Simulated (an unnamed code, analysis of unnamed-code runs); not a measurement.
# Charge state +1 of Zn_Mg in MgO (Fm-3m)

Wanted: the geometry of Zn_Mg at charge +1 in MgO (Fm-3m), and the states that it brings. We take a cell of 54 host atoms with 1 Mg taken out and 1 Zn put in.

Method: plane-wave PAW DFT, PBEsol; relaxation and single points of a defect supercell at fixed charge in a uniform background, in the unnamed code.

### 1. Set-up

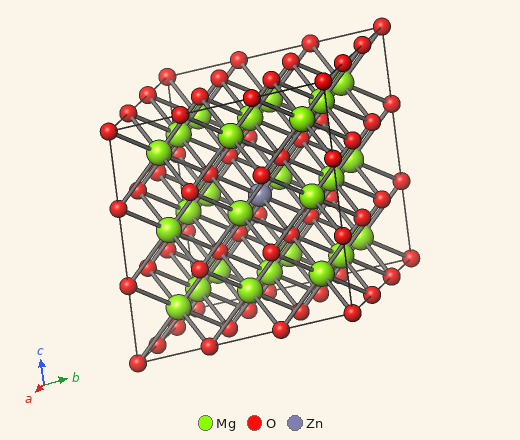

The starting structure, seen slightly off an axis (magnesium green, oxygen red, zinc blue). Bonds to atoms that aren't drawn are left out. Some periodic images of atoms are drawn too.

The cell holds 54 atoms: 26 Mg, 27 O and 1 Zn. Its edges and angles: a = 8.941 Å, b = 8.941 Å, c = 8.941 Å, α = 60.0°, β = 60.0°, γ = 60.0°. It derives from MgO (space group Fm-3m). Nearest the centre at fractional (0.667, 0.667, 0.333): Zn51 at 0.00 Å, O28 at 2.11 Å, O34 at 2.11 Å, O32 at 2.11 Å, O44 at 2.11 Å, O46 at 2.11 Å, O50 at 2.11 Å, Mg45 at 2.98 Å. The cell carries charge +1.

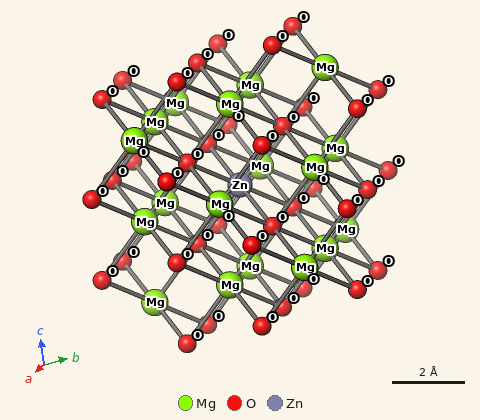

The atoms within 5 Å of the centre.

Known beforehand: the electronic dielectric constant, 3.24, and the static one, 10.37, from a response run on this crystal (DFPT, PBEsol) at that run's own cell.

The cell's shortest repeat is 8.9 Å.

Spin is on, and the cell's moment is fixed at 1 μB.

### 2. Relaxing the atoms, PBEsol

Each atom starts 0.05 Å or so off its site in a random direction: a symmetric start keeps its symmetry, and would miss off-centre moves and Jahn–Teller distortions. Forces are taken at the zone centre alone. The cell holds 1 electron fewer than the neutral one, with a uniform background that keeps it neutral on the whole. The electron count is odd, so at least one spin is unpaired; this run locks the moment at 1 μB.

File qp1_M1.relax_smeared/input.yaml:

```yaml
crystal:
  lattice:
    - [0.0, 6.32229854, 6.32229854]
    - [6.32229854, 0.0, 6.32229854]
    - [6.32229854, 6.32229854, 0.0]
  atoms:
    - { symbol: Mg, position: [0.0, 0.0, 0.0] }
    - { symbol: O, position: [0.16666667, 0.16666667, 0.16666667] }
    - { symbol: Mg, position: [0.0, 0.0, 0.33333333] }
    - { symbol: O, position: [0.16666667, 0.16666667, 0.5] }
    - { symbol: Mg, position: [0.0, 0.0, 0.66666667] }
    - { symbol: O, position: [0.16666667, 0.16666667, 0.83333333] }
    - { symbol: Mg, position: [0.0, 0.33333333, 0.0] }
    - { symbol: O, position: [0.16666667, 0.5, 0.16666667] }
    - { symbol: Mg, position: [0.0, 0.33333333, 0.33333333] }
    - { symbol: O, position: [0.16666667, 0.5, 0.5] }
    - { symbol: Mg, position: [0.0, 0.33333333, 0.66666667] }
    - { symbol: O, position: [0.16666667, 0.5, 0.83333333] }
    - { symbol: Mg, position: [0.0, 0.66666667, 0.0] }
    - { symbol: O, position: [0.16666667, 0.83333333, 0.16666667] }
    - { symbol: Mg, position: [0.0, 0.66666667, 0.33333333] }
    - { symbol: O, position: [0.16666667, 0.83333333, 0.5] }
    - { symbol: Mg, position: [0.0, 0.66666667, 0.66666667] }
    - { symbol: O, position: [0.16666667, 0.83333333, 0.83333333] }
    - { symbol: Mg, position: [0.33333333, 0.0, 0.0] }
    - { symbol: O, position: [0.5, 0.16666667, 0.16666667] }
    - { symbol: Mg, position: [0.33333333, 0.0, 0.33333333] }
    - { symbol: O, position: [0.5, 0.16666667, 0.5] }
    - { symbol: Mg, position: [0.33333333, 0.0, 0.66666667] }
    - { symbol: O, position: [0.5, 0.16666667, 0.83333333] }
    - { symbol: Mg, position: [0.33333333, 0.33333333, 0.0] }
    - { symbol: O, position: [0.5, 0.5, 0.16666667] }
    - { symbol: Mg, position: [0.33333333, 0.33333333, 0.33333333] }
    - { symbol: O, position: [0.5, 0.5, 0.5] }
    - { symbol: Mg, position: [0.33333333, 0.33333333, 0.66666667] }
    - { symbol: O, position: [0.5, 0.5, 0.83333333] }
    - { symbol: Mg, position: [0.33333333, 0.66666667, 0.0] }
    - { symbol: O, position: [0.5, 0.83333333, 0.16666667] }
    - { symbol: Mg, position: [0.33333333, 0.66666667, 0.33333333] }
    - { symbol: O, position: [0.5, 0.83333333, 0.5] }
    - { symbol: Mg, position: [0.33333333, 0.66666667, 0.66666667] }
    - { symbol: O, position: [0.5, 0.83333333, 0.83333333] }
    - { symbol: Mg, position: [0.66666667, 0.0, 0.0] }
    - { symbol: O, position: [0.83333333, 0.16666667, 0.16666667] }
    - { symbol: Mg, position: [0.66666667, 0.0, 0.33333333] }
    - { symbol: O, position: [0.83333333, 0.16666667, 0.5] }
    - { symbol: Mg, position: [0.66666667, 0.0, 0.66666667] }
    - { symbol: O, position: [0.83333333, 0.16666667, 0.83333333] }
    - { symbol: Mg, position: [0.66666667, 0.33333333, 0.0] }
    - { symbol: O, position: [0.83333333, 0.5, 0.16666667] }
    - { symbol: Mg, position: [0.66666667, 0.33333333, 0.33333333] }
    - { symbol: O, position: [0.83333333, 0.5, 0.5] }
    - { symbol: Mg, position: [0.66666667, 0.33333333, 0.66666667] }
    - { symbol: O, position: [0.83333333, 0.5, 0.83333333] }
    - { symbol: Mg, position: [0.66666667, 0.66666667, 0.0] }
    - { symbol: O, position: [0.83333333, 0.83333333, 0.16666667] }
    - { symbol: Zn, position: [0.66666667, 0.66666667, 0.33333333] }
    - { symbol: O, position: [0.83333333, 0.83333333, 0.5] }
    - { symbol: Mg, position: [0.66666667, 0.66666667, 0.66666667] }
    - { symbol: O, position: [0.83333333, 0.83333333, 0.83333333] }
  host:
    repeats: [3, 3, 3]
    atoms:
      - { symbol: Mg, position: [0.0, 0.0, 0.0] }
      - { symbol: O, position: [0.5, 0.5, 0.5] }
total_charge: 1
basis:
  ecutwfc: 420
  xc_grid: 2
hamiltonian:
  xc: pbesol
  pseudopotentials: { kind: paw, paw: { folder: soft_1 }, xc_functional: pbe }
kpoints:
  mp_grid: { grid: [1, 1, 1] }
magnetization:
  spin_polarized: true
  initial_magnetization: 1
  spin_locking: { lock_magnetization: hard }
scf:
  occupations: { method: fermi_dirac, width: 0.01 }
  max_iter: 60
output:
  forces: true
  charged_corrections:
    epsilon: 3.24
    static_epsilon: 10.37
    defect_position: [0.666667, 0.666667, 0.333333]
relax:
  f_tol: 0.01
  max_steps: 80
  random_displacement: { amplitude: 0.05, seed: 6687 }
checkpoint:
  write: "../qp1_M1.relax_smeared.run"
  compress: false
  write_wavefunctions: true
  write_every: 100000
```

On the command line:

```console
> dft run input.yaml --threads 4 --pin off --max-ram 7536MiB --backend cpu --events-out ev --progress --plain --runs-dir out
```

Numbers of over 12 decimals in the logs are rounded to 6 here.

The program printed:

```text
[... repeated set-up lines and file paths are left out, and long positions are rounded to six places ...]
Engine: dft, aarch64-unknown-linux-gnu
Pseudopotentials: kind: paw
Pseudopotential: Mg, paw, valence charge 10, recommended cutoff 420 eV (normal), soft_1/Mg.paw
Pseudopotential: O, paw, valence charge 6, recommended cutoff 420 eV (normal), soft_1/O.paw
Pseudopotential: Zn, paw, valence charge 12, recommended cutoff 420 eV (normal), soft_1/Zn.paw
Functional definition: PBEsol
  exchange = pbesol_x
  correlation = pbesol_c
Crystal: 54 atoms, lattice volume = 505.423 Å³
Basis set: ecut = 420 eV, 9841 PW (Γ), exchange–correlation on 120×120×120 points (8 copies of the dense FFT grid, shifted against one another)
Bands: 271, of which v1, the nominal top of the filled ones, is band 217 counted from 1 (216 counted from 0)
Symmetry: 1 space group operations
k-points: 1
Non-local potential: Mg, projectors of the file, l = 0: 3, l = 1: 2, l = 2: 1
Non-local potential: O, projectors of the file, l = 0: 2, l = 1: 2, l = 2: 1
Non-local potential: Zn, projectors of the file, l = 0: 2, l = 1: 2, l = 2: 3, l = 3: 1
PAW form: soft (Blöchl's): semilocal exchange-correlation on the pseudo side does not see the compensation charge
PAW frozen core: Mg, regenerated for the run's functional, and the local potential with it (the file was generated under x = pbe(κ = 0.804, μ = 0.219515), c = pbe(β = 0.066725))
PAW frozen core: O, regenerated for the run's functional, and the local potential with it (the file was generated under x = pbe(κ = 0.804, μ = 0.219515), c = pbe(β = 0.066725))
PAW frozen core: Zn, regenerated for the run's functional, and the local potential with it (the file was generated under x = pbe(κ = 0.804, μ = 0.219515), c = pbe(β = 0.066725))
PAW one-centre angular grid: Mg, 110 points (default); XC on 64 Gauss nodes
PAW one-centre angular grid: O, 110 points (default); XC on 64 Gauss nodes
PAW one-centre angular grid: Zn, 590 points (default); XC on 64 Gauss nodes
Initial density: superposition of atomic densities (chi_scale 0.1, normalization cell, long waves kept (reshape's long-wave potential 0.04 eV rms))
Starting moments: Σ|m| = 1 μB on 54 of 54 sites
Initial wavefunctions: pseudopotential atomic-orbital guess
Functional: x = pbesol(κ = 0.804, μ = 0.123457), c = pbesol(β = 0.046)
SCF iter   1: F=—  HF=-68221.165290 eV  |F-HF|=—  |Δ(HF+E_count)|=         —  Δρ=4.27e-2 (↑3.77e-2 ↓4.27e-2)  dr2=1.80e1  dr2_m=2.40e-1  M=1.000 μB ∫|m|=1.042 μB  β_m=0.30  ethr=3.10e-3  ⟨swp⟩=6.0  Hψ=2262  notcnv=0
preconditioner: auto → Resta (q_TF=auto, 2.659 Å⁻¹)  ε∞=3.6  [insulator: Δε(μ)=0.074 eV  Ē_g=15.375 eV  σ=0.010 eV  W_gap=0.95  n_scr=168 (ndim 8)  ℏωp=24.8 eV  f_vac=0.000  D(μ)=4.63/eV (n_scr^D=14)  ε∞_Penn≈3.6]
spin=Collinear: Resta preconditioning applied to the charge; magnetization (m = ρ↑ − ρ↓) channel mixes plain (no charge-response kernel on spin).
SCF iter   2: F=—  HF=-68219.451536 eV  |F-HF|=—  |Δ(HF+E_count)|=    1.71e0  Δρ=2.99e-2 (↑2.58e-2 ↓2.99e-2)  dr2=9.50e0  dr2_m=1.84e-1  M=1.000 μB ∫|m|=1.068 μB  β_m=0.53  ethr=3.10e-3  ⟨swp⟩=2.0  Hψ=814  notcnv=0  defer=88
SCF iter   3: F=—  HF=-68219.937457 eV  |F-HF|=—  |Δ(HF+E_count)|=   4.86e-1  Δρ=2.56e-2 (↑1.36e-2 ↓2.56e-2)  dr2=6.53e0  dr2_m=3.12e-1  M=1.000 μB ∫|m|=1.102 μB  β_m=0.50  ethr=2.19e-3  ⟨swp⟩=2.5  Hψ=817  notcnv=0  defer=90
SCF iter   4: F=—  HF=-68219.580853 eV  |F-HF|=—  |Δ(HF+E_count)|=   3.57e-1  Δρ=1.31e-2 (↑3.77e-3 ↓1.31e-2)  dr2=1.27e0  dr2_m=1.74e-1  M=1.000 μB ∫|m|=1.130 μB  β_m=0.56  ethr=1.51e-3  ⟨swp⟩=2.0  Hψ=678  notcnv=0  defer=90
SCF iter   5: F=—  HF=-68219.507217 eV  |F-HF|=—  |Δ(HF+E_count)|=   7.36e-2  Δρ=1.35e-2 (↑3.90e-3 ↓1.35e-2)  dr2=1.30e0  dr2_m=1.72e-1  M=1.000 μB ∫|m|=1.132 μB  β_m=0.51  ethr=2.93e-4  ⟨swp⟩=3.0  Hψ=674  notcnv=0  defer=90
SCF iter   6: F=—  HF=-68219.453886 eV  |F-HF|=—  |Δ(HF+E_count)|=   5.33e-2  Δρ=6.58e-3 (↑1.97e-3 ↓6.58e-3)  dr2=3.01e-1  dr2_m=5.29e-2  M=1.000 μB ∫|m|=1.103 μB  β_m=0.51  ethr=2.93e-4  ⟨swp⟩=2.0  Hψ=814  notcnv=0  defer=90
SCF iter   7: F=—  HF=-68219.430572 eV  |F-HF|=—  |Δ(HF+E_count)|=   2.33e-2  Δρ=3.23e-3 (↑9.69e-4 ↓3.23e-3)  dr2=8.25e-2  dr2_m=1.24e-2  M=1.000 μB ∫|m|=1.096 μB  β_m=0.52  ethr=6.95e-5  ⟨swp⟩=3.0  Hψ=643  notcnv=0  defer=90
SCF iter   8: F=—  HF=-68219.430470 eV  |F-HF|=—  |Δ(HF+E_count)|=   1.02e-4  Δρ=4.58e-3 (↑4.28e-4 ↓4.58e-3)  dr2=1.42e-1  dr2_m=2.31e-2  M=1.000 μB ∫|m|=1.104 μB  β_m=0.48  ethr=1.91e-5  ⟨swp⟩=2.0  Hψ=727  notcnv=0  defer=90
SCF iter   9: F=—  HF=-68219.427306 eV  |F-HF|=—  |Δ(HF+E_count)|=   3.16e-3  Δρ=1.99e-3 (↑2.74e-4 ↓1.99e-3)  dr2=2.56e-2  dr2_m=4.26e-3  M=1.000 μB ∫|m|=1.097 μB  β_m=0.55  ethr=1.91e-5  ⟨swp⟩=2.0  Hψ=459  notcnv=0  defer=90
SCF iter  10: F=—  HF=-68219.427512 eV  |F-HF|=—  |Δ(HF+E_count)|=   2.06e-4  Δρ=1.44e-3 (↑2.48e-4 ↓1.44e-3)  dr2=1.41e-2  dr2_m=2.07e-3  M=1.000 μB ∫|m|=1.094 μB  β_m=0.40  ethr=5.91e-6  ⟨swp⟩=2.0  Hψ=556  notcnv=0  defer=90
SCF iter  11: F=—  HF=-68219.426934 eV  |F-HF|=—  |Δ(HF+E_count)|=   5.78e-4  Δρ=1.01e-3 (↑1.29e-4 ↓1.01e-3)  dr2=6.92e-3  dr2_m=1.12e-3  M=1.000 μB ∫|m|=1.094 μB  β_m=0.36  ethr=3.26e-6  ⟨swp⟩=2.0  Hψ=498  notcnv=0  defer=90
SCF iter  12: F=—  HF=-68219.426729 eV  |F-HF|=—  |Δ(HF+E_count)|=   2.06e-4  Δρ=3.15e-4 (↑5.00e-5 ↓3.15e-4)  dr2=6.95e-4  dr2_m=1.12e-4  M=1.000 μB ∫|m|=1.094 μB  β_m=0.37  ethr=1.60e-6  ⟨swp⟩=1.0  Hψ=452  notcnv=0  defer=90
SCF iter  13: F=—  HF=-68219.426039 eV  |F-HF|=—  |Δ(HF+E_count)|=   6.90e-4  Δρ=7.41e-5 (↑3.05e-5 ↓7.41e-5)  dr2=4.23e-5  dr2_m=5.97e-6  M=1.000 μB ∫|m|=1.095 μB  β_m=0.37  ethr=1.60e-7  ⟨swp⟩=1.0  Hψ=452  notcnv=0  defer=90
SCF iter  14: F=—  HF=-68219.426041 eV  |F-HF|=—  |Δ(HF+E_count)|=   1.57e-6  Δρ=6.63e-5 (↑1.91e-5 ↓6.63e-5)  dr2=2.30e-5  dr2_m=6.14e-6  M=1.000 μB ∫|m|=1.095 μB  β_m=0.39  ethr=9.76e-9  ⟨swp⟩=2.0  Hψ=639  notcnv=0  defer=90
SCF iter  15: F=—  HF=-68219.426042 eV  |F-HF|=—  |Δ(HF+E_count)|=   1.03e-6  Δρ=4.90e-5 (↑1.12e-5 ↓4.90e-5)  dr2=1.67e-5  dr2_m=2.38e-6  M=1.000 μB ∫|m|=1.095 μB  β_m=0.32  ethr=5.30e-9  ⟨swp⟩=2.0  Hψ=535  notcnv=0  defer=90
SCF iter  16: F=—  HF=-68219.426041 eV  |F-HF|=—  |Δ(HF+E_count)|=   5.19e-7  Δρ=3.19e-5 (↑6.21e-6 ↓3.19e-5)  dr2=6.89e-6  dr2_m=1.08e-6  M=1.000 μB ∫|m|=1.095 μB  β_m=0.32  ethr=3.86e-9  ⟨swp⟩=1.0  Hψ=452  notcnv=0  defer=90
SCF iter  17: F=—  HF=-68219.426041 eV  |F-HF|=—  |Δ(HF+E_count)|=   1.54e-7  Δρ=5.26e-6 (↑2.62e-6 ↓5.26e-6)  dr2=1.91e-7  dr2_m=3.35e-8  M=1.000 μB ∫|m|=1.095 μB  β_m=0.39  ethr=5.77e-10  ⟨swp⟩=2.0  Hψ=1225  notcnv=0
[...]
relax step   4: F+E_penalty+E_count = -68220.13680510 eV  Δ(F+E_penalty+E_count) = -1.056e-3 eV  max|allowed force component| = 1.324e-2 eV/Å  Δτ_max = 0.0050 Å  (14 SCF iters, dr2 threshold 1.21e-7 eV, accepted)
SCF iter   1: F=—  HF=-68220.139405 eV  |F-HF|=—  |Δ(HF+E_count)|=         —  Δρ=3.13e-3 (↑7.17e-5 ↓3.13e-3)  dr2=6.79e-2  dr2_m=1.14e-2  M=1.000 μB ∫|m|=1.100 μB  β_m=0.30  ethr=2.80e-5  ⟨swp⟩=4.0  Hψ=900  notcnv=0  defer=90
SCF iter   2: F=—  HF=-68220.159625 eV  |F-HF|=—  |Δ(HF+E_count)|=   2.02e-2  Δρ=7.61e-3 (↑5.79e-4 ↓7.61e-3)  dr2=4.19e-1  dr2_m=5.94e-2  M=1.000 μB ∫|m|=1.109 μB  β_m=0.19  ethr=1.57e-5  ⟨swp⟩=2.0  Hψ=814  notcnv=0  defer=90  recentre
SCF iter   3: F=—  HF=-68220.137783 eV  |F-HF|=—  |Δ(HF+E_count)|=   2.18e-2  Δρ=8.67e-4 (↑1.27e-4 ↓8.67e-4)  dr2=5.42e-3  dr2_m=6.88e-4  M=1.000 μB ∫|m|=1.091 μB  β_m=0.24  ethr=1.57e-5  ⟨swp⟩=2.0  Hψ=642  notcnv=0  defer=90
SCF iter   4: F=—  HF=-68220.137669 eV  |F-HF|=—  |Δ(HF+E_count)|=   1.14e-4  Δρ=4.85e-4 (↑7.07e-5 ↓4.85e-4)  dr2=1.57e-3  dr2_m=3.05e-4  M=1.000 μB ∫|m|=1.093 μB  β_m=0.18  ethr=1.25e-6  ⟨swp⟩=1.0  Hψ=452  notcnv=0  defer=90
SCF iter   5: F=—  HF=-68220.137727 eV  |F-HF|=—  |Δ(HF+E_count)|=   5.84e-5  Δρ=8.11e-4 (↑4.27e-5 ↓8.11e-4)  dr2=4.54e-3  dr2_m=7.94e-4  M=1.000 μB ∫|m|=1.093 μB  β_m=0.18  ethr=3.63e-7  ⟨swp⟩=1.0  Hψ=452  notcnv=0  defer=90  recentre
SCF iter   6: F=—  HF=-68220.137614 eV  |F-HF|=—  |Δ(HF+E_count)|=   1.13e-4  Δρ=9.66e-5 (↑2.12e-5 ↓9.66e-5)  dr2=6.34e-5  dr2_m=8.89e-6  M=1.000 μB ∫|m|=1.092 μB  β_m=0.28  ethr=3.63e-7  ⟨swp⟩=1.0  Hψ=452  notcnv=0  defer=90
SCF iter   7: F=—  HF=-68220.136948 eV  |F-HF|=—  |Δ(HF+E_count)|=   6.67e-4  Δρ=4.06e-5 (↑1.18e-5 ↓4.06e-5)  dr2=1.10e-5  dr2_m=1.56e-6  M=1.000 μB ∫|m|=1.092 μB  β_m=0.42  ethr=1.46e-8  ⟨swp⟩=1.0  Hψ=452  notcnv=0  defer=90
SCF iter   8: F=—  HF=-68220.136951 eV  |F-HF|=—  |Δ(HF+E_count)|=   2.76e-6  Δρ=1.41e-4 (↑6.08e-6 ↓1.41e-4)  dr2=1.33e-4  dr2_m=2.26e-5  M=1.000 μB ∫|m|=1.092 μB  β_m=0.29  ethr=2.55e-9  ⟨swp⟩=2.0  Hψ=621  notcnv=0  defer=90  recentre
SCF iter   9: F=—  HF=-68220.136948 eV  |F-HF|=—  |Δ(HF+E_count)|=   2.34e-6  Δρ=7.52e-5 (↑4.25e-6 ↓7.52e-5)  dr2=3.72e-5  dr2_m=6.51e-6  M=1.000 μB ∫|m|=1.092 μB  β_m=0.22  ethr=2.55e-9  ⟨swp⟩=2.0  Hψ=455  notcnv=0  defer=90
SCF iter  10: F=—  HF=-68220.136947 eV  |F-HF|=—  |Δ(HF+E_count)|=   8.45e-7  Δρ=9.65e-6 (↑3.47e-6 ↓9.65e-6)  dr2=5.60e-7  dr2_m=1.01e-7  M=1.000 μB ∫|m|=1.092 μB  β_m=0.26  ethr=2.55e-9  ⟨swp⟩=1.0  Hψ=452  notcnv=0  defer=90
SCF iter  11: F=-68220.136947 eV  HF=-68220.136947 eV  |F-HF|=5.60e-8  |Δ(HF+E_count)|=   2.03e-8  Δρ=2.84e-6 (↑1.86e-6 ↓2.84e-6)  dr2=7.14e-8  dr2_m=3.60e-9  M=1.000 μB ∫|m|=1.092 μB  ethr=2.31e-11  ⟨swp⟩=2.0  Hψ=1641  notcnv=0
SCF 5 converged in 11 iterations: F = -68220.136947 eV  dr2 = 7.14e-8
relax step   5: F+E_penalty+E_count = -68220.13694740 eV  Δ(F+E_penalty+E_count) = -1.423e-4 eV  max|allowed force component| = 1.789e-3 eV/Å  Δτ_max = 0.0019 Å  (11 SCF iters, accepted)
NSCF: frozen V_eff on 1 k-points
the band table was solved once a step of the walk had ended and its energy, with any forces and stress, was formed, with the checks that follow a solve (2041 applications of the Hamiltonian). They found nothing against the state; [...]
SCF converged after 11 iterations
Stability checked in part: among states of this total moment the steps that led to this state did not find it unstable. No probe was made; neither looks for a lower state of another moment (fixed_total_moment; see scf.lower_state_search)
Magnetization: 1.0000 μB (217.0000 up, 216.0000 down)
Absolute magnetization: 1.0913 μB (∫|ρ↑−ρ↓|, with the PAW one-centre terms)
Spin contamination: 0.0005 ħ² per cell (⟨S²⟩ above its minimum at these occupations)
Per-site moments (μB) at R_I (Å): [(0.000421227, 0.863706), (0.026561, 0.868552), (-0.00012193, 0.869754), [... 51 left out ...]
Free energy (F): -68220.136947 eV
Harris-Foulkes:  -68220.136947 eV  (|F-HF|=5.60e-8)
Internal energy: -68220.112527 eV  (E = F + TS)
E sigma→0 (E₀):  -68220.124737 eV
Entropy (-TS):   -0.024420 eV (-0.452 meV/atom)
Fermi energy:    8.041928 (↑ 10.216130, ↓ 8.041928) eV
--- Per-component energies (eV) ---
  E_band       = -7550.702977
  E_kinetic    = 6617.332960
  E_local      = -45941.188292  (includes V_loc(G=0)·N_el)
  E_nonlocal   = 7316.201263
  E_hartree    = 15289.002703
  E_xc         = -2720.732498
  E_vxc        = -3455.236114  (∫ρ·V_xc dr)
  E_paw        = -13624.300304  (= ΣΔE_a)
  E_vpaw       = -2665.840926  (= ΣTr[D̂ρ^β])
  E_aug_tail   = 0.019565  (compensation charges beyond the density's cutoff)
  E_ewald      = -35159.728474
  E_core_change = 3.280550  (= ΣΔE_core)
  E_smearing   = -0.024420  (= −TS)
  E_closure    = -0.000000  (closes the sum)
  E_deformation_potential = 18.226705  (in the stress; not in F)
  Σ components = -68220.136947   (vs F -68220.136947, Δ=0.00e0)
--- Forces (eV/Å), atoms counted from 1 ---
  atom   1  Mg     0.00007422     0.00067970     0.00046007
  atom   2  O     -0.00086888    -0.00091437     0.00012593
  [... 25 atoms left out ...]
  atom  28  O      0.00000089    -0.00016593    -0.00028836
  [... 3 atoms left out ...]
  atom  32  O      0.00011846    -0.00032677    -0.00017828
  [... 1 atom left out ...]
  atom  34  O      0.00028361    -0.00012547    -0.00014531
  atom  35  Mg     0.00049442    -0.00093292    -0.00079759
  [... 8 atoms left out ...]
  atom  44  O     -0.00029383    -0.00008684    -0.00018754
  [... 1 atom left out ...]
  atom  46  O      0.00008870     0.00031991    -0.00017210
  atom  47  Mg    -0.00080178     0.00031270    -0.00070747
  [... 2 atoms left out ...]
  atom  50  O      0.00002200    -0.00012795     0.00028884
  atom  51  Zn    -0.00002844    -0.00014898     0.00039813
  [... 1 atom left out ...]
  atom  53  Mg     0.00057824     0.00043437     0.00059328
  [... 1 atom left out ...]
  max |Σ_I F_I| component: 1.65e-5 eV/Å
--- Charged-cell corrections in eV (Makov–Payne, q = +1.000 e, ε = 10.370) ---
  F (periodic)     = -68220.136947  (uncorrected; the corrections below are reported, never added to it)
  E_corr1          = +0.251747  (monopole, q²α_M/2εL)
  F Makov-Payne    = -68219.885200  (F + E_corr1; no measured alignment; for a localised charge, not one spread in a band: unchecked)
  no potential alignment in this run, which stands beside a crystal: run the host's input off dft write-host-input, and read the two finished runs by dft place-levels (neither reads a slab, a wire or a sheet, whose cell leaves a vacuum)
--- Band table (eV) ---
  k-point 0 ↑: bands = ["-63.8946", "-63.8914", "-63.8913", "-63.8912", [... 263 left out ...] "20.2149", "20.2894", "20.2895", "20.2895"]
  k-point 0 ↓: bands = ["-63.8945", "-63.8913", "-63.8912", "-63.8912", [... 263 left out ...] "20.2253", "20.3060", "20.3061", "20.3061"]
--- Relaxed structure (5 steps of the walk, 5 accepted, 0 SCFs on fresh bases) ---
  F+E_penalty+E_count = -68220.13694740 eV   max|allowed force component| = 1.789e-3 eV/Å
  atoms:
    - { symbol: Mg, position: [0.001972, 0.000495, -0.001150] }
    - { symbol: O, position: [0.167570, 0.166081, 0.166298] }
    [... 25 atoms left out ...]
    - { symbol: O, position: [0.500783, 0.499292, 0.500055] }
    [... 3 atoms left out ...]
    - { symbol: O, position: [0.500778, 0.832877, 0.166464] }
    [... 1 atom left out ...]
    - { symbol: O, position: [0.500772, 0.832881, 0.500066] }
    - { symbol: Mg, position: [0.333699, 0.666084, 0.667143] }
    [... 8 atoms left out ...]
    - { symbol: O, position: [0.834369, 0.499284, 0.166463] }
    [... 1 atom left out ...]
    - { symbol: O, position: [0.834366, 0.499285, 0.500063] }
    - { symbol: Mg, position: [0.667570, 0.332209, 0.667144] }
    [... 2 atoms left out ...]
    - { symbol: O, position: [0.834357, 0.832870, 0.166477] }
    - { symbol: Zn, position: [0.667568, 0.666077, 0.333269] }
    [... 1 atom left out ...]
    - { symbol: Mg, position: [0.667567, 0.666081, 0.667142] }
    [... 1 atom left out ...]
```

Run time: 58 s. Hardware: 4 threads of Arm Neoverse V1, shared host; peak memory 1.1 GiB; 3.7 min of CPU time.

[end of part 1 of 2]

[Logs are printed without paths, hosts, clocks, repeated set-up lines and the standing remarks that a program may print on its own settings, such as how far it seeks lower states.]

[Hosts, paths, dates, database ids (printed as entryN), source tags and the programs' standing remarks are cut or masked in the printed files.]

[A defect's name tells the site on which it was built; relaxed atoms can leave that site.]

[For some hosts the program warned that the k-mesh of the response run may be too coarse for force constants and the static dielectric constant; such warnings are not shown here.]
